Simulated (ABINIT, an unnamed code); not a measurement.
# SnS2 (Berndtite-2T): changed settings of a GW run in ABINIT

Aim: change inputs of a GW run on SnS2 (Berndtite-2T) and see what moves.

Program: ABINIT 10.8.3. Level of theory: PBE and many-body steps on it, plane waves. Results are calculated unless marked as measured.

The database entry behind the starting cell differs from later determinations by our own check (c about 0.5 % short), so it need not match the best structure at ambient conditions.

## (1) The starting structure

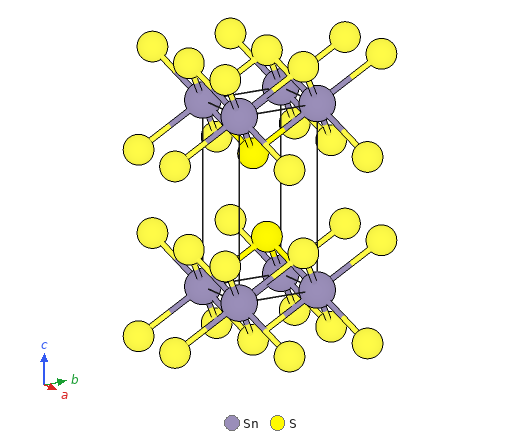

The cell as given, slightly off an axis (tin purple, sulfur yellow). Some periodic images of atoms are drawn too.

The cell and positions come from the Crystallography Open Database and are kept as given unless a step says otherwise.

## (2) Screening, 3×3×4 mesh, 193 bands, screening to 176.9 eV

This step: ABINIT 10.8.3; RPA screening on PBE, plane waves, norm-conserving pseudopotentials.

The RPA dielectric matrix is built and inverted for each q.

File run.abi:

```
acell 3*1.0 Angstrom
rprim 
  3.639000000016 -0.000000000004 0.000000000000
  -1.819500000005 3.151466444388 0.000000000000
  0.000000000000 0.000000000000 5.868000000000
ntypat 2
znucl 50 16
natom 3
typat 1 2 2
xred 
  0.000000000000 0.000000000000 0.000000000000
  0.333333333333 0.666666666667 0.250000000000
  0.666666666667 0.333333333333 0.750000000000
pp_dirpath "pseudos"
pseudos "Sn.upf, S.upf"
ecut 38
ngkpt 3 3 4
nshiftk 1
shiftk 0 0 0
kptopt 1
chksymbreak 0
istwfk *1
occopt 1
irdwfk 1
optdriver 3
nband 193
ecuteps 6.5
inclvkb 2
awtr 1
symchi 1
indata_prefix "in"
outdata_prefix "out"
tmpdata_prefix "tmp"
```

Launch:

```console
$ OMP_NUM_THREADS=1 mpirun -n 8 abinit run.abi > log
```

What it wrote:

```text
.Version 10.8.3 of ABINIT. v10.8.2 released Aug 2026.

 Symmetries : space group P-3 m 1 (#164); Bravais hP (primitive hexag.)
[... echo of the input left out ...]
== DATASET  1 ==================================================================
-   mpi_nproc: 8, omp_nthreads: 1 (-1 if OMP is not activated)

--- !DatasetInfo
iteration_state: {dtset: 1, }
dimensions: {natom: 3, nkpt: 10, mband: 193, nsppol: 1, nspinor: 1, nspden: 1, mpw: 5155, }
cutoff_energies: {ecut:  38.0, pawecutdg:  -1.0, }
electrons: {nelect:   3.40000000E+01, charge:   0.00000000E+00, occopt:   1.00000000E+00, tsmear:   1.00000000E-02, }

 SCREENING: Calculation of the susceptibility and dielectric matrices

 Based on a program developped by R.W. Godby, V. Olevano, G. Onida, and L. Reining.
 Incorporated in ABINIT by V. Olevano, G.-M. Rignanese, and M. Torrent.
.Using double precision arithmetic ; gwpc =  8

[... cell and pseudopotentials left out ...]
--------------------------------------------------------------------------------

 ==== K-mesh for the wavefunctions ====
 Number of points in the irreducible wedge :    10
[... list of points left out ...]
 Together with 12 symmetry operations and time-reversal symmetry
 yields    36 points in the full Brillouin Zone.

 ==== Q-mesh for the screening function ====
 Number of points in the irreducible wedge :    10
[... list of points left out ...]
 Together with 12 symmetry operations and time-reversal symmetry
 yields    36 points in the full Brillouin Zone.

 setmesh: FFT mesh size selected  =    24x   24x   45
          total number of points  =        25920

 vcoul_init : cutoff-mode = AUXILIARY_FUNCTION
 q-points for optical limit:   1
     1)      0.000010    0.000020    0.000030

- screening: taking advantage of time-reversal symmetry
- Maximum band index for partially occupied states nbvw = 17
- Remaining bands to be divided among processors   nbcw = 176
- Number of bands treated by each node ~22

 Number of electrons calculated from density =   34.0000; Expected =   34.0000
 average of density, n =  0.074868
 r_s =    1.4719
 omega_plasma =   26.3939 [eV]

 calculating chi0 at frequencies [eV] :
  1    0.000000E+00    0.000000E+00
  2    0.000000E+00    2.639395E+01

--------------------------------------------------------------------------------
  q-point number  1        q = ( 0.000000, 0.000000, 0.000000) [r.l.u.]
--------------------------------------------------------------------------------
[... chi0 elements left out ...]
 For q-point:  0.000010 0.000020 0.000030
  dielectric constant =  10.8508
  dielectric constant without local fields =  12.6274

  Average fulfillment of the sum rule on Im[epsilon] for q-point    1 :     74.98  [%]
[... wings left out ...]
  q-point number  2        q = ( 0.333333, 0.000000, 0.000000) [r.l.u.]
--------------------------------------------------------------------------------
[... chi0 elements left out ...]
  Average fulfillment of the sum rule on Im[epsilon] for q-point    2 :     78.67  [%]

 [... 8 further q-points ...]
```

Elapsed: 74 s, on 8 MPI ranks of Arm Neoverse V1, shared host; peak memory 2.2 GiB; 9.9 min of CPU time.

This step gave:

* ε∞ with local fields, on this mesh, along the program's q direction: 10.85
* the same without local fields: 12.63
* plasma frequency: 26.39 eV
* plane waves in the screening matrix: 373

Local fields lower ε∞ by 14 %. On a Γ-centred mesh this coarse the value itself is usually too large, while a short band sum pulls it down.

## (3) Base

The self-energy is evaluated for the states that the input lists, and the levels follow from it, in one-shot runs by the linearised quasiparticle equation.

This step: G0W0 on PBE, plane waves, norm-conserving pseudopotentials.

run.abi, as its differences from that of step 2:

```diff
@@ -24,8 +24,17 @@
 irdwfk 1
-optdriver 3
+optdriver 4
 nband 193
+gwcalctyp 0
+ecutsigx 38
+symsigma 1
+nkptgw 2
+kptgw 
+  0.0000000000 0.0000000000 0.0000000000
+  -0.3333333333 0.0000000000 0.2500000000
+bdgw 
+  15 19
+  16 19
 ecuteps 6.5
-inclvkb 2
-awtr 1
-symchi 1
+irdscr 1
+ppmodel 1
 indata_prefix "in"
```

What it wrote:

```text
.Version 10.8.3 of ABINIT. v10.8.2 released Aug 2026.

 Symmetries : space group P-3 m 1 (#164); Bravais hP (primitive hexag.)
[... echo of the input left out ...]
== DATASET  1 ==================================================================
-   mpi_nproc: 8, omp_nthreads: 1 (-1 if OMP is not activated)

--- !DatasetInfo
iteration_state: {dtset: 1, }
dimensions: {natom: 3, nkpt: 10, mband: 193, nsppol: 1, nspinor: 1, nspden: 1, mpw: 5155, }
cutoff_energies: {ecut:  38.0, pawecutdg:  -1.0, }
electrons: {nelect:   3.40000000E+01, charge:   0.00000000E+00, occopt:   1.00000000E+00, tsmear:   1.00000000E-02, }

 SIGMA: Calculation of the GW corrections

 Based on a program developped by R.W. Godby, V. Olevano, G. Onida, and L. Reining.
 Incorporated in ABINIT by V. Olevano, G.-M. Rignanese, and M. Torrent.
.Using double precision arithmetic ; gwpc =  8

[... cell and pseudopotentials left out ...]
--------------------------------------------------------------------------------

 ==== K-mesh for the wavefunctions ====
 Number of points in the irreducible wedge :    10
[... list of points left out ...]
 Together with 12 symmetry operations and time-reversal symmetry
 yields    36 points in the full Brillouin Zone.

 ==== Q-mesh for screening function ====
 Number of points in the irreducible wedge :    10
[... list of points left out ...]
 Together with 12 symmetry operations and time-reversal symmetry
 yields    36 points in the full Brillouin Zone.

 vcoul_init : cutoff-mode = AUXILIARY_FUNCTION
 q-points for optical limit:   1
     1)      0.000010    0.000020    0.000030
 setmesh: FFT mesh size selected  =    36x   36x   64
          total number of points  =        82944

 Number of electrons calculated from density =   34.0000; Expected =   34.0000
 average of density, n =  0.074868
 r_s =    1.4719
 omega_plasma =   26.3939 [eV]

 === KS Band Gaps ===
  >>>> For spin  1
   Minimum direct gap =   1.9668 [eV], located at k-point      :   0.0000  0.0000  0.0000
   Fundamental gap    =   1.7326 [eV], Top of valence bands at :   0.0000  0.0000  0.0000
                                       Bottom of conduction at :  -0.3333  0.0000  0.2500
 SIGMA fundamental parameters:
 PLASMON POLE MODEL  1
 number of plane-waves for SigmaX                 5155
 number of plane-waves for SigmaC and W            373
 number of plane-waves for wavefunctions          5155
 number of bands                                   193
 number of independent spin polarizations            1
 number of spinorial components                      1
 number of k-points in IBZ                          10
 number of q-points in IBZ                          10
 number of symmetry operations                      12
 number of k-points in BZ                           36
 number of q-points in BZ                           36
 number of frequencies for dSigma/dE                 9
 frequency step for dSigma/dE [eV]                0.25
 number of omega for Sigma on real axis              0
 max omega for Sigma on real axis  [eV]           0.00
 zcut for avoiding poles [eV]                     0.10

 EPSILON^-1 parameters (SCR file):
 dimension of the eps^-1 matrix on file            373
 dimension of the eps^-1 matrix used               373
 number of plane-waves for wavefunctions          5155
 number of bands                                   193
 number of q-points in IBZ                          10
 number of frequencies                               2
 number of real frequencies                          1
 number of imag frequencies                          1

 matrix elements of self-energy operator (all in [eV])

 Perturbative Calculation

--- !SelfEnergy_ee
iteration_state: {dtset: 1, }
kpoint     : [   0.000,    0.000,    0.000, ]
spin       : 1
KS_gap     :    1.967
QP_gap     :    2.990
Delta_QP_KS:    1.023
data: !SigmaeeData |
     Band     E0 <VxcDFT>   SigX SigC(E0)      Z dSigC/dE  Sig(E)    E-E0       E
       15   4.476 -13.684 -16.146   1.769   0.775  -0.290 -14.222  -0.538   3.938
       16   4.476 -13.684 -16.146   1.769   0.775  -0.290 -14.222  -0.538   3.938
       17   4.862 -13.525 -15.648   1.427   0.780  -0.282 -14.068  -0.543   4.319
       18   6.828 -13.105  -9.127  -3.382   0.804  -0.243 -12.625   0.480   7.308
       19   8.516 -10.945  -6.271  -4.123   0.814  -0.228 -10.497   0.448   8.964

--- !SelfEnergy_ee
iteration_state: {dtset: 1, }
kpoint     : [  -0.333,    0.000,    0.250, ]
spin       : 1
KS_gap     :    2.150
QP_gap     :    3.179
Delta_QP_KS:    1.029
data: !SigmaeeData |
     Band     E0 <VxcDFT>   SigX SigC(E0)      Z dSigC/dE  Sig(E)    E-E0       E
       16   4.028 -13.011 -15.554   1.775   0.779  -0.283 -13.609  -0.599   3.429
       17   4.444 -13.515 -15.948   1.719   0.776  -0.288 -14.069  -0.555   3.889
       18   6.594 -12.705  -8.907  -3.207   0.803  -0.245 -12.230   0.475   7.069
       19   9.768 -11.195  -6.414  -4.215   0.807  -0.239 -10.738   0.457  10.225

== END DATASET(S) ==============================================================
================================================================================

 -outvars: echo values of variables after computation  --------
           etotal      0.0000000000E+00
            nband         193
             nkpt          10
          spgroup         164
 [... the other variables as echoed above ...]

 Calculation completed.
```

Elapsed: 27 s, on 8 MPI ranks; peak memory 2.2 GiB.

Numbers from this step:

```
G0W0 gap on the points computed              : 2.75 eV
starting gap on the mesh                     : 1.733 eV
k of the valence top                         : 0, 0, 0
k of the conduction bottom                   : -0.3333, 0, 0.25
Z at the valence top                         : 0.78
Z at the conduction bottom                   : 0.803
least direct G0W0 gap on the computed points : 2.989 eV
```

The gap on the mesh goes from 1.73 eV to 2.75 eV, a correction of +1.02 eV.

## (4) Smaller part of the screening matrix

run.abi, as its differences from that of step 3:

```diff
@@ -36,3 +36,3 @@
   16 19
-ecuteps 6.5
+ecuteps 3.2
 irdscr 1
```

What it wrote:

```text
.Version 10.8.3 of ABINIT. v10.8.2 released Aug 2026.

 Symmetries : space group P-3 m 1 (#164); Bravais hP (primitive hexag.)
[... echo of the input left out ...]
== DATASET  1 ==================================================================
-   mpi_nproc: 8, omp_nthreads: 1 (-1 if OMP is not activated)

--- !DatasetInfo
iteration_state: {dtset: 1, }
dimensions: {natom: 3, nkpt: 10, mband: 193, nsppol: 1, nspinor: 1, nspden: 1, mpw: 5155, }
cutoff_energies: {ecut:  38.0, pawecutdg:  -1.0, }
electrons: {nelect:   3.40000000E+01, charge:   0.00000000E+00, occopt:   1.00000000E+00, tsmear:   1.00000000E-02, }

 SIGMA: Calculation of the GW corrections

 Based on a program developped by R.W. Godby, V. Olevano, G. Onida, and L. Reining.
 Incorporated in ABINIT by V. Olevano, G.-M. Rignanese, and M. Torrent.
.Using double precision arithmetic ; gwpc =  8

[... cell and pseudopotentials left out ...]
--------------------------------------------------------------------------------

 ==== K-mesh for the wavefunctions ====
 Number of points in the irreducible wedge :    10
[... list of points left out ...]
 Together with 12 symmetry operations and time-reversal symmetry
 yields    36 points in the full Brillouin Zone.

 ==== Q-mesh for screening function ====
 Number of points in the irreducible wedge :    10
[... list of points left out ...]
 Together with 12 symmetry operations and time-reversal symmetry
 yields    36 points in the full Brillouin Zone.

 vcoul_init : cutoff-mode = AUXILIARY_FUNCTION
 q-points for optical limit:   1
     1)      0.000010    0.000020    0.000030
 setmesh: FFT mesh size selected  =    36x   36x   64
          total number of points  =        82944

 Number of electrons calculated from density =   34.0000; Expected =   34.0000
[...]
number of omega for Sigma on real axis              0
 max omega for Sigma on real axis  [eV]           0.00
 zcut for avoiding poles [eV]                     0.10

 EPSILON^-1 parameters (SCR file):
 dimension of the eps^-1 matrix on file            373
 dimension of the eps^-1 matrix used               135
 number of plane-waves for wavefunctions          5155
 number of bands                                   193
 number of q-points in IBZ                          10
 number of frequencies                               2
 number of real frequencies                          1
 number of imag frequencies                          1

 matrix elements of self-energy operator (all in [eV])

 Perturbative Calculation

--- !SelfEnergy_ee
iteration_state: {dtset: 1, }
kpoint     : [   0.000,    0.000,    0.000, ]
spin       : 1
KS_gap     :    1.967
QP_gap     :    2.948
Delta_QP_KS:    0.981
data: !SigmaeeData |
     Band     E0 <VxcDFT>   SigX SigC(E0)      Z dSigC/dE  Sig(E)    E-E0       E
       15   4.476 -13.684 -16.146   1.913   0.779  -0.283 -14.112  -0.428   4.047
       16   4.476 -13.684 -16.146   1.913   0.779  -0.283 -14.112  -0.428   4.047
       17   4.862 -13.525 -15.648   1.622   0.784  -0.276 -13.918  -0.393   4.469
[...]
--- !SelfEnergy_ee
iteration_state: {dtset: 1, }
kpoint     : [  -0.333,    0.000,    0.250, ]
spin       : 1
KS_gap     :    2.150
QP_gap     :    3.135
Delta_QP_KS:    0.985
data: !SigmaeeData |
     Band     E0 <VxcDFT>   SigX SigC(E0)      Z dSigC/dE  Sig(E)    E-E0       E
[...]
18   6.594 -12.705  -8.907  -3.124   0.806  -0.241 -12.161   0.543   7.138
       19   9.768 -11.195  -6.414  -4.159   0.809  -0.236 -10.692   0.504  10.272

== END DATASET(S) ==============================================================
================================================================================

 -outvars: echo values of variables after computation  --------
           etotal      0.0000000000E+00
            nband         193
             nkpt          10
          spgroup         164
 [... the other variables as echoed above ...]

 Calculation completed.
```

It took 7.4 s on 8 MPI ranks; peak memory 1.5 GiB.

This step gave:

```
G0W0 gap on the points computed              : 2.669 eV
starting gap on the mesh                     : 1.733 eV
k of the valence top                         : 0, 0, 0
k of the conduction bottom                   : -0.3333, 0, 0.25
Z at the valence top                         : 0.784
Z at the conduction bottom                   : 0.806
least direct G0W0 gap on the computed points : 2.948 eV
```

## (5) Point off the mesh

run.abi, as its differences from that of step 4:

```diff
@@ -29,10 +29,8 @@
 symsigma 1
-nkptgw 2
+nkptgw 1
 kptgw 
-  0.0000000000 0.0000000000 0.0000000000
-  -0.3333333333 0.0000000000 0.2500000000
+  0.137 0.291 0
 bdgw 
-  15 19
-  16 19
-ecuteps 3.2
+  17 18
+ecuteps 6.5
 irdscr 1
```

What it wrote:

```text
.Version 10.8.3 of ABINIT. v10.8.2 released Aug 2026.

 Symmetries : space group P-3 m 1 (#164); Bravais hP (primitive hexag.)
================================================================================
 Values of the parameters that define the memory need of the present run
     intxc =       0    ionmov =       0      iscf =       7    lmnmax =       6
     lnmax =       6     mgfft =      64  mpssoang =       3    mqgrid =    3078
     natom =       3  nloc_mem =       1    nspden =       1   nspinor =       1
    nsppol =       1      nsym =      12    n1xccc =    2501    ntypat =       2
    occopt =       1   xclevel =       2
-    mband =         193        mffmem =           1         mkmem =           2
       mpw =        5155          nfft =      102400          nkpt =          10
================================================================================
  Rough estimation (10% accuracy) of disk space for files :
================================================================================

--------------------------------------------------------------------------------
------------- Echo of variables that govern the present computation ------------
--------------------------------------------------------------------------------
 -outvars: echo values of preprocessed input variables --------
            acell      1.8897261259E+00  1.8897261259E+00  1.8897261259E+00 Bohr

             bdgw          17      18
      chksymbreak           0
             ecut      3.80000000E+01 Hartree
          ecuteps      6.50000000E+00 Hartree
         ecutsigx      3.80000000E+01 Hartree
          ecutwfn      3.80000000E+01 Hartree
-          fftalg         312
           irdscr           1
           irdwfk           1

              ixc     -101130
[...]
- Sn Generated using ONCVPSP code by D. R. Hamann
- 50.00000  22.00000  171031                  znucl, zion, pspdat
12 -101130 2 -1 1628                          pspcod,pspxc,lmax,lloc,mmax
     nproj     2     2     2
  pspatm : epsatm=   27.31087254
         --- l  ekb(1:nproj) -->
[...]
pspatm: atomic psp has been read  and splines computed

- S Generated using ONCVPSP code by D. R. Hamann
- 16.00000   6.00000  220131                  znucl, zion, pspdat
12 -101130 2 -1 1148                          pspcod,pspxc,lmax,lloc,mmax
     nproj     2     2     2
  pspatm : epsatm=    9.04179067
         --- l  ekb(1:nproj) -->
[...]
1    3.022426    0.737017
             2   -5.033160   -1.531047
 pspatm: atomic psp has been read  and splines computed

   1.54341143E+03                                ecore*ucvol(ha*bohr**3)
--------------------------------------------------------------------------------

 ==== K-mesh for the wavefunctions ====
 Number of points in the irreducible wedge :    10
 Reduced coordinates and weights :

     1)     0.00000000E+00  0.00000000E+00  0.00000000E+00       0.02778
     2)     3.33333333E-01  0.00000000E+00  0.00000000E+00       0.16667
     3)     3.33333333E-01  3.33333333E-01  0.00000000E+00       0.05556
[...]
9)     3.33333333E-01  0.00000000E+00  5.00000000E-01       0.16667
    10)     3.33333333E-01  3.33333333E-01  5.00000000E-01       0.05556

 Together with 12 symmetry operations and time-reversal symmetry
 yields    36 points in the full Brillouin Zone.

--- !ERROR
message: |
    k-point [ 1.3700E-01,  2.9100E-01,  0.0000E+00]  not in the list of k points treated in the preparatory SCF run.
     Change kptgw, or shiftk of previous run.

--- !ERROR
message: |
    k-point [ 1.3700E-01,  2.9100E-01,  0.0000E+00]  not in the list of k points treated in the preparatory SCF run.
     Change kptgw, or shiftk of previous run.

--- from the log ---
k-point [ 1.3700E-01,  2.9100E-01,  0.0000E+00]  not in the list of k points treated in the preparatory SCF run.
     Change kptgw, or shiftk of previous run.
```

Run time: 2.2 s. Hardware: 8 MPI ranks; peak memory 0.06 GiB.

The run stopped with an error after 2.2 s.

The program's words: k-point [ 1.3700E-01,  2.9100E-01,  0.0000E+00]  not in the list of k points treated in the preparatory SCF run. Change kptgw, or shiftk of previous run.

The fault put into this input: point off the mesh.

## (6) Side by side

Times are wall times on 8 MPI ranks of Arm Neoverse V1, shared host, good to a factor of about two. A run's time includes the screening step that it read.

```csv
run,mesh,bands,screening cutoff (eV),DFT gap (eV),gap on the mesh (eV),direct (eV),ε∞ used,time
base,3×3×4,193,176.9,1.733,2.750,2.989,10.85,1.7 min
smaller part of the screening matrix,3×3×4,193,87.1,1.733,2.669,2.948,10.85,82 s
```

## (7) Summary of results

```json
{"base": "2.750 eV", "smaller part of the screening matrix": "2.669 eV", "known limits": "not at the basis limit; no spin-orbit coupling; coarse k mesh"}
```

Smaller part of the screening matrix: −0.081 eV against base (keys changed: ecuteps). Bands and cutoff are finite, so the gap is not at the basis limit. The miss can reach some tenths of an eV and take either sign; the mesh is an error of its own. In the G0W0 runs levels were corrected at 2 k points alone, so a gap called «on the mesh» is the least over those, and an edge elsewhere would be missed. A denser mesh or path gives a starting gap of 1.42 eV: the GW mesh misses a band edge, so its gaps are not the fundamental one. The 3×3×4 mesh is coarse for this cell, which bears on the long-range parts of exchange and screening. The many-body steps are scalar-relativistic: spin-orbit coupling is not in them.

[Paths, hosts, dates, memory and timing lines, banners, echoed tables and standing remarks are left out of the program output.]

[Logs are printed without paths, hosts, clocks, repeated set-up lines and the standing remarks that a program may print on its own settings, such as how far it seeks lower states.]

[Runs of the session that timed out or met a known fault of the program may be left out.]

[Hosts, paths, dates, database ids (printed as entryN), source tags and the programs' standing remarks are cut or masked in the printed files.]

[G0W0 gaps are taken among the corrected bands and points alone; a level outside them can change the order at an edge.]

[Where the unnamed code stands beside ABINIT at settings called matched, ABINIT's density can come from a denser mesh and the files from another edition; pairs whose starting gaps differed by over 0.03 eV were left out, so agreement reads better than it is.]
